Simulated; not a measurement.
# Sr_i (8-fold void) (+1) in a 54-atom cell of SrO (Fm-3m), part 2 of 2

One charge state (+1) of a self-interstitial in SrO (Fm-3m), run in a cell of 54 host atoms with 1 Sr put in.

Plane-wave PAW DFT, r2SCAN; relaxation and single points of a defect supercell at fixed charge in a uniform background.

So far: Starting point; Geometry, r2SCAN.

### Step 2. Geometry, r2SCAN (continued)

Level of this step: plane-wave PAW DFT, r2SCAN; relaxation of all atoms of a defect supercell at fixed charge in a uniform background; PAW set soft_1.

Relaxation path:

```csv
step,energy less that of the first step (eV),largest force component (eV/Å)
1,0.0000,7.4267
2,-5.7445,3.1107
3,-8.3046,1.0305
4,-8.5745,0.2900
5,-8.6091,0.3187
6,-8.5694,0.2948
7,-8.6495,0.1212
8,-8.6537,0.0810
9,-8.6572,0.0144
10,-8.6572,0.0143
```

Relaxation step 6 was tried and not accepted.

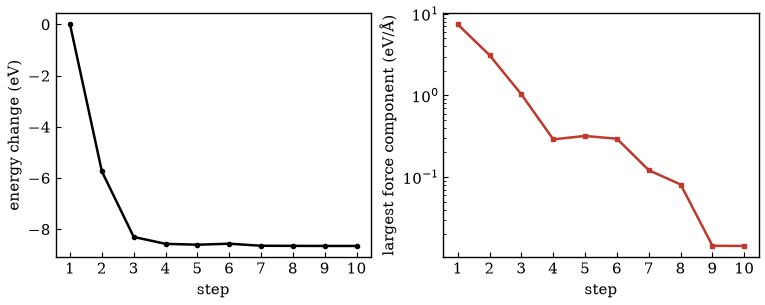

Energy and largest force along the relaxation.

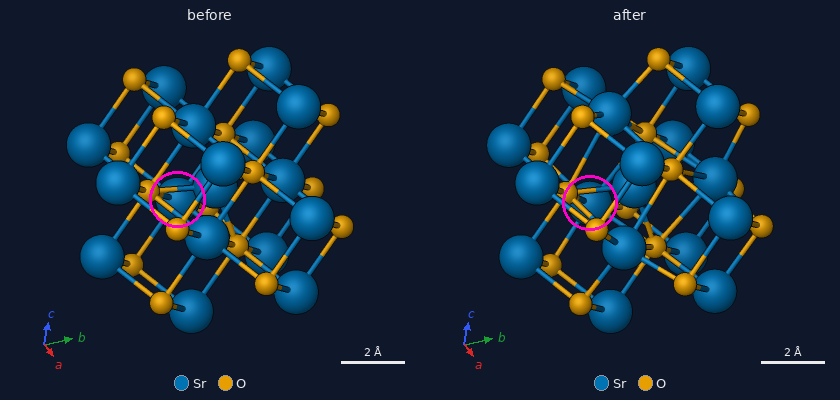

Before and after: the atoms that start within 5 Å of the centre. Sr5, which moves most, is ringed if it is among them.

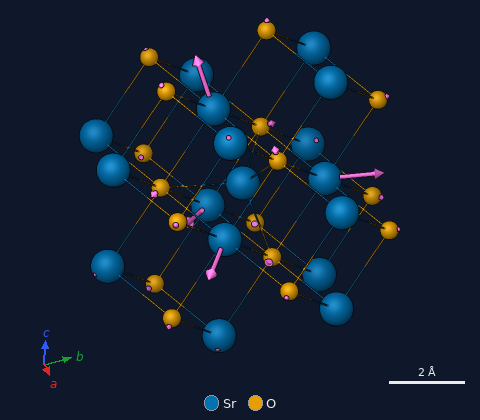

Displacements in the relaxation from the typed sites near the centre, exaggerated, the mean shift taken out; the longest in the cell stands for 0.47 Å.

The atoms that moved most (Å, from the sites as typed, ahead of the random displacement, the mean shift of all atoms taken out):

```csv
atom,dx,dy,dz,length
Sr5,-0.287,-0.289,-0.240,0.472
Sr1,0.289,0.287,-0.237,0.471
Sr23,-0.280,0.279,0.248,0.467
Sr11,0.276,-0.279,0.244,0.463
O26,0.067,0.066,-0.040,0.103
O30,-0.066,-0.065,-0.035,0.099
O20,-0.065,0.067,0.024,0.096
O8,0.063,-0.064,0.028,0.094
```

The largest force component ends at 0.0143 eV/Å, within the tolerance of 0.02 eV/Å. The energy fell by 8.66 eV, counted from the randomly displaced start.

Neighbours of Sr55 at the end:

```csv
atom,distance (Å)
O20,2.289
O8,2.291
O30,2.293
O26,2.299
Sr5,2.696
Sr1,2.702
Sr23,2.703
Sr11,2.705
```

### Step 3. Levels and charges at this geometry

The relaxed structure is kept and the sampling changed to a 2×2×2 shifted mesh. This run also reports how far each state near the gap is spread, and the spin density at the nuclei.

The sampling is now a 2×2×2 shifted mesh.

Contents of qp1_M1.point/input.yaml:

```yaml
crystal:
  checkpoint: "../qp1_M1.relax.run"
  host: checkpoint
total_charge: 1
basis:
  ecutwfc: 500
  xc_grid: 2
hamiltonian:
  xc: r2scan
  pseudopotentials: { kind: paw, paw: { folder: soft_1 } }
kpoints:
  mp_grid: { grid: [2, 2, 2], shift: [0.5, 0.5, 0.5] }
magnetization:
  spin_polarized: true
  initial_magnetization: 1
  spin_locking: { lock_magnetization: hard }
scf:
  occupations: { method: fermi_dirac, width: 0.01 }
  max_iter: 80
output:
  forces: true
  eigenvalues: true
  charged_corrections:
    epsilon: 3.86
    static_epsilon: 21.43
    defect_position: [0.25, 0.25, 0.916667]
  eigenstates: { localisation: true }
  populations: true
  efg: {}
checkpoint:
  read: "../qp1_M1.relax.run"
  write: "../qp1_M1.point.run"
  compress: false
  write_wavefunctions: false
  write_every: 100000
```

Command:

```sh
$ dft run input.yaml --threads 8 --pin off --max-ram 15073MiB --backend cpu --events-out ev --progress --plain --runs-dir out
```

Numbers of over 12 decimals in the logs are rounded to 6 here.

What it wrote:

```text
[...]
crystal.checkpoint: the structure is that of <dir>, a `relax` run, at its step 10: its result, under r2scan at a charge of 1 e; 55 atoms read, 0 with a starting moment; crystal.structure_sha256 for this input is
Sr: output.efg is read without spin–orbit coupling, which moves field gradients at and beside such atoms by some per cent and up to a factor of two; PAW files take it under magnetization.noncollinear and magnetization.spin_orbit
[...]
Crystal: 55 atoms, lattice volume = 927.516 Å³
Basis set: ecut = 500 eV, 23505 PW (Γ), exchange–correlation on 160×160×160 points (8 copies of the dense FFT grid, shifted against one another)
Bands: 276, of which v1, the nominal top of the filled ones, is band 221 counted from 1 (220 counted from 0)
Symmetry: 1 space group operations
[...]
k-points: 4 of 8 (time reversal used)
[...]
Stability of the state it starts from, as read at its close in the collinear treatment: not read, because the mixer in use, unlike msr1, does not test its closes by its own steps (another_mixer); its run was given moments
Starting moments: Σ|m| = 1 μB on 55 of 55 sites; this step starts from the density that it was given
[...]
SCF iter  10: F=-114990.477790 eV  HF=-114990.477790 eV  |F-HF|=2.11e-9  |Δ(HF+E_count)|=   4.18e-8  Δρ=1.46e-6 (↑1.45e-6 ↓1.46e-6)  dr2=5.21e-8  dr2_τ=9.13e-10  dr2_m=1.81e-10  M=1.000 μB ∫|m|=1.102 μB  ethr=2.27e-11  ⟨swp⟩=16.9  Hψ=13834  notcnv=0
SCF 1 converged in 10 iterations: F = -114990.477790 eV  dr2 = 5.21e-8
[...]
this state was not tested for a lower state beside it, because the mixer in use, unlike msr1, does not test its closes by its own steps (another_mixer; see scf.mixing.algorithm and scf.lower_state_search)
SCF converged after 10 iterations
Magnetization: 1.0000 μB (221.0000 up, 220.0000 down)
Absolute magnetization: 1.0959 μB (∫|ρ↑−ρ↓|, with the PAW one-centre terms)
[...]
Per-site moments (μB) at R_I (Å): [(0.013108, 0.975621), (-0.000457358, 0.983022), (0.010036, 1.050589), [... 52 left out ...]
Free energy (F): -114990.477790 eV
[...]
Internal energy: -114990.477754 eV  (E = F + TS)
E sigma→0 (E₀):  -114990.477772 eV
Entropy (-TS):   -0.000035 eV (-0.001 meV/atom)
Fermi energy:    11.855370 (↑ 11.939586, ↓ 9.831002) eV
[...]
--- Forces (eV/Å), atoms counted from 1 ---
  atom   1  Sr     0.03837733     0.04690762    -0.04582397
  atom   2  O      0.03548049     0.04062447     0.01564660
  [... 2 atoms left out ...]
  atom   5  Sr    -0.07045451    -0.06800674    -0.05498123
  [... 2 atoms left out ...]
  atom   8  O     -0.11084389     0.09961879    -0.03647055
  [... 2 atoms left out ...]
  atom  11  Sr     0.08217271    -0.07649870     0.00812184
  [... 1 atom left out ...]
  atom  13  Sr    -0.06039283     0.05824852    -0.04592639
  [... 6 atoms left out ...]
  atom  20  O      0.09597423    -0.11550480    -0.03342294
  [... 2 atoms left out ...]
  atom  23  Sr    -0.08341894     0.07571365    -0.00007355
  [... 2 atoms left out ...]
  atom  26  O     -0.14321382    -0.13733617     0.04738205
  [... 3 atoms left out ...]
  atom  30  O      0.11854750     0.11152317     0.05085963
  [... 24 atoms left out ...]
  atom  55  Sr     0.05202933     0.04043421     0.02689953
  max |Σ_I F_I| component: 1.01e-2 eV/Å
--- PAW observables at the nuclei: V_zz in 10²¹ V/m², potentials from the cell's mean, atoms counted from 1 ---
  atom   1  Sr V_zz =   +11.085154   η = 0.0569   by run symmetry: allowed
            electrostatic potential = -5511.183482 V   contact ρ = 414137.658822 e/Å³   contact ρ_s (e/Å³): all electrons -0.090774, valence -0.103352
  [... 6 lines on atoms farther from the defect left out ...]
  atom   5  Sr V_zz =   +11.120292   η = 0.0493   by run symmetry: allowed
[...]
atom   8  O  V_zz =    -2.116107   η = 0.0770   by run symmetry: allowed
[...]
atom  11  Sr V_zz =   +10.873290   η = 0.0631   by run symmetry: allowed
[...]
atom  13  Sr V_zz =    +0.427389   η = 0.2916   by run symmetry: allowed
[...]
atom  20  O  V_zz =    -2.129381   η = 0.0709   by run symmetry: allowed
[...]
atom  23  Sr V_zz =   +10.994930   η = 0.0603   by run symmetry: allowed
[...]
atom  26  O  V_zz =    -2.055757   η = 0.0410   by run symmetry: allowed
[...]
atom  30  O  V_zz =    -2.094134   η = 0.0636   by run symmetry: allowed
[...]
atom  55  Sr V_zz =    +2.569023   η = 0.1405   by run symmetry: allowed
[...]
--- Charged-cell corrections in eV (Makov–Payne, q = +1.000 e, ε = 3.860 of the electrons, 21.430 with the ions) ---
[...]
E_corr1          = +0.552417  (monopole, q²α_M/2εL)
  F Makov-Payne    = n/a  (the rows are of the electrons' constant alone; dft place-levels tells what screens the charge)
[...]
--- Band table (eV; the first three rows and the last of 8) ---
[...]
[... further k-points left out ...]
--- Löwdin populations: 55 sites ---
  site symbol       q [e]    m [muB]
     0     Sr      8.2865     0.0013
     1      O      7.3732    -0.0013
  [... 2 atoms left out ...]
     4     Sr      8.2857     0.0014
  [... 2 atoms left out ...]
     7      O      7.3584    -0.0001
  [... 2 atoms left out ...]
    10     Sr      8.2872     0.0016
  [... 1 atom left out ...]
    12     Sr      8.3289     0.0012
  [... 6 atoms left out ...]
    19      O      7.3585    -0.0001
  [... 2 atoms left out ...]
    22     Sr      8.2867     0.0016
  [... 2 atoms left out ...]
    25      O      7.3584     0.0006
  [... 3 atoms left out ...]
    29      O      7.3590     0.0000
  [... 24 atoms left out ...]
    54     Sr      8.2269     0.0027
  spilling = 0.020741 (of n_electrons = 441.000000)
```

It took 5.2 min on 8 threads of Arm Neoverse N1, shared host; peak memory 11 GiB.

Reading the cycles: dr2 is the Hartree energy of the density residual (eV), the measure of convergence; HF is the Harris–Foulkes estimate of the energy, which meets the free energy F at convergence.

Under r2SCAN at a 2×2×2 shifted mesh the largest force component on this structure is 0.14 eV/Å, so it isn't at rest in these settings.

States next to the filling edge at the first k-point, on the run's own zero (eigenstates.tsv). The participation number counts the atoms that a state is spread over, of 55; bands count from 0.

```csv
spin,band,energy (eV),occupation,participation,largest share on,share
down,214,7.672,1.00,15.5,O54,0.13
down,215,7.709,1.00,11.1,O54,0.23
down,216,7.718,1.00,9.0,O16,0.23
down,217,7.756,1.00,9.2,O6,0.25
down,218,7.816,1.00,9.3,O6,0.24
down,219,7.825,1.00,8.3,O6,0.25
down,220,11.965,0.00,39.6,Sr55,0.06
down,221,12.051,0.00,45.5,Sr11,0.04
down,222,12.231,0.00,44.2,Sr5,0.05
down,223,12.481,0.00,39.4,Sr1,0.06
down,224,12.514,0.00,41.4,Sr23,0.05
up,215,7.707,1.00,11.0,O54,0.24
up,216,7.718,1.00,9.1,O16,0.23
up,217,7.756,1.00,9.2,O6,0.26
up,218,7.816,1.00,9.3,O6,0.24
up,219,7.826,1.00,8.3,O6,0.25
up,220,11.869,1.00,36.2,Sr55,0.08
up,221,12.010,0.00,45.0,Sr55,0.04
up,222,12.191,0.00,44.2,Sr5,0.05
up,223,12.419,0.00,38.8,Sr1,0.06
up,224,12.474,0.00,40.9,Sr23,0.05
up,225,12.715,0.00,52.7,O30,0.03
```

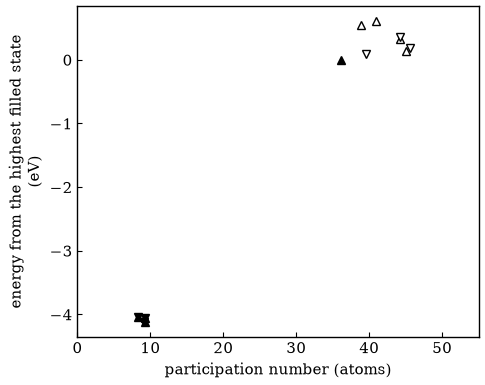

States next to the filling edge at the first k-point: energy against spread. Filled marks are occupied, open marks empty; triangles up and down are the spins.

Valence electrons by atom (Löwdin), nearest atoms first, with the excess over far atoms of the same element, which can also hold differences between inequivalent host sites (the log counts sites from 0):

```csv
atom,distance from the centre (Å),electrons,excess
Sr55,0.01,8.227,-0.099
O30,2.29,7.359,-0.012
O8,2.29,7.358,-0.012
O26,2.29,7.358,-0.012
O20,2.29,7.358,-0.012
Sr11,2.70,8.287,-0.038
Sr23,2.70,8.287,-0.039
Sr5,2.70,8.286,-0.040
```

The atoms' spheres hold 0.24 of the 1 μB, none over 0.02 μB.

Isotropic hyperfine couplings from the contact spin densities (Fermi contact term with core polarisation, no dipolar part), the largest:

```csv
atom,isotope,distance from the centre (Å),contact spin density (e/Å³),A (MHz)
Sr1,87Sr,2.71,-0.0908,2.6
Sr11,87Sr,2.70,-0.0892,2.6
Sr23,87Sr,2.70,-0.0878,2.5
Sr5,87Sr,2.70,-0.0869,2.5
Sr29,87Sr,4.27,-0.0660,1.9
Sr53,87Sr,5.61,-0.0658,1.9
Sr27,87Sr,4.27,-0.0649,1.9
Sr15,87Sr,5.62,-0.0634,1.8
Sr39,87Sr,5.62,-0.0632,1.8
Sr37,87Sr,4.27,-0.0624,1.8
```

From the caveats of place-levels on the r2SCAN run of this state at a 2×2×2 shifted mesh, each cut to its opening words:

- charge +1 (1 μB): how wide its charge is, is not read beside other atoms or cores, and a band state would take no correction
- charge +1 (1 μB): its alignment with the host at atomic sites is doubtful: the mean over the far sites moves by -0.1158 eV from their farther parts to their nearer, more than [...]
- charge +1 (1 μB): its displacements don't fall off away from the defect: farther atoms stand 0.014 Å off the host's places
- charge +1 (1 μB): its moments are held at its close (magnetization.spin_locking), by a field of 0.014 eV a Bohr magneton, and its energy and levels are of the state that this [...]
- charge +1 (1 μB): flagged: stability check not made

### Step 4. Results

```json
{
  "charge": "+1",
  "total moment": "1.00 μB, locked in the input",
  "energy gained in the first finished relaxation of this state as set up": "8.66 eV, from the start as set up",
  "largest displacement from the places given at the start": "0.47 Å",
  "neighbours of Sr55": "O 2.29, O 2.29, O 2.29, O 2.30, Sr 2.70, Sr 2.70, Sr 2.70, Sr 2.70 Å",
  "states at the filling edge": "highest filled above lowest empty"
}
```

What this shows: At charge +1 the cell relaxes by 8.66 eV from its start (a figure that depends in part on that start) in its first finished relaxation; after the last one (r2SCAN) atoms stand up to 0.47 Å from the places given at the start. place-levels (r2SCAN) holds charge +1 at 1 μB, and puts (+2/+1) at 3.66 eV and (+1/0) at 3.82 eV (no change of the lowest state) above the valence top, with a gap of 3.80 eV. The energy fell by 8.657 eV from the randomly displaced start; against the sites as typed, Sr5 ends farthest off, by 0.47 Å, once the mean shift is taken out. Against a neutral run at the same places, place-levels reads the difference in charge as wide (3.05 Å where it is widest against the cell, wide from 1.55 Å); the carrier so read can be that of either run. Under r2SCAN at a 2×2×2 shifted mesh, the highest filled level lies above the lowest empty one, over k-points or spin channels, under a smearing of 0.01 eV. Under r2SCAN the spin or a carrier reads as spread out; as far as it is, those hyperfine couplings shrink as the cell grows and aren't those of a centre alone. What this leaves open: r2SCAN makes the gap too small and tends to spread out bound carriers; force components of up to 0.14 eV/Å remain in a run at the final settings.

[Logs are printed without paths, hosts, clocks, repeated set-up lines and the standing remarks that a program may print on its own settings, such as how far it seeks lower states.]

[Hosts, paths, dates, database ids (printed as entryN), source tags and the programs' standing remarks are cut or masked in the printed files.]

[A defect's name tells the site on which it was built; relaxed atoms can leave that site.]

[For some hosts the program warned that the k-mesh of the response run may be too coarse for force constants and the static dielectric constant; such warnings are not shown here.]
